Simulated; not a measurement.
# Valence spectra of Ga from ultraviolet to X-rays

Gallium (Ga), orthorhombic, space group Cmce (No. 64), a = 4.523 Å, b = 7.661 Å and c = 4.524 Å. Computed with PBEsol (a plane-wave cutoff of 420 eV and 10 × 10 × 8 k-points); the density of states was taken on 16 × 16 × 14 k-points. Each shell's density of states is weighted with its atomic cross section and broadened (Gaussian of 0.6 eV, Lorentzian of 0.05 eV growing by 0.03 eV per eV of depth).

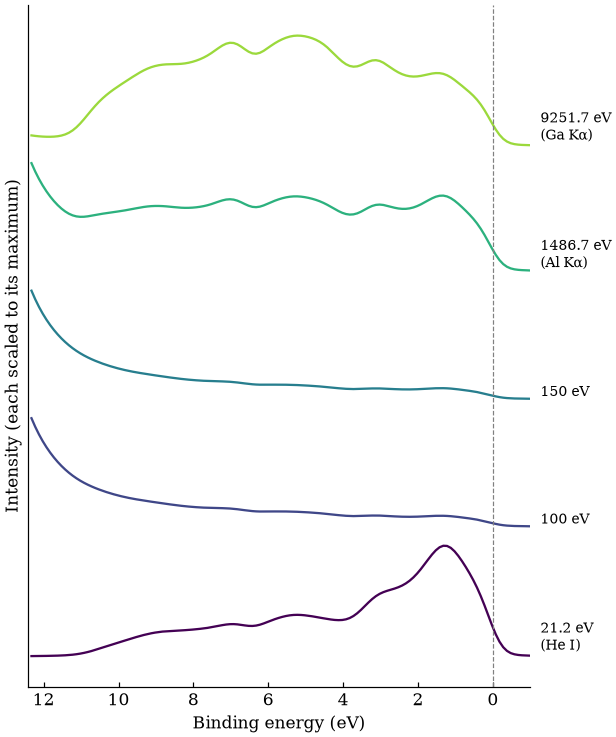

Shares of the plotted intensity:

```
    photon energy  Ga 4p (%)  Ga 4s (%)  Ga 3d (%)
   21.2 eV (He I)         98          2          0
           100 eV          6         14         80
           150 eV          7         12         82
1486.7 eV (Al Kα)         27         44         30
9251.7 eV (Ga Kα)         15         83          2
```

Ga 4s gives 2 % of the plotted intensity at 21.2 eV and 83 % at 9251.7 eV. Another strong line lies outside the plot: Ga 3d at 14.8 eV (with 100, 150, 1486.7 and 9251.7 eV photons). Measured levels of such inner shells lie deeper. With the lifetime broadening chosen here, its tail reaches into the plot and counts in the shares.

The levels are Kohn–Sham ones, so measured peaks can lie elsewhere, and satellites and background are missing.

The run (SCF, bands and DOS, PBEsol, Ga, 4 atoms, k-mesh 10×10×8, cutoff 420 eV, dense mesh 16×16×14) took 39 s on 2 threads of Arm Neoverse V2, shared host.
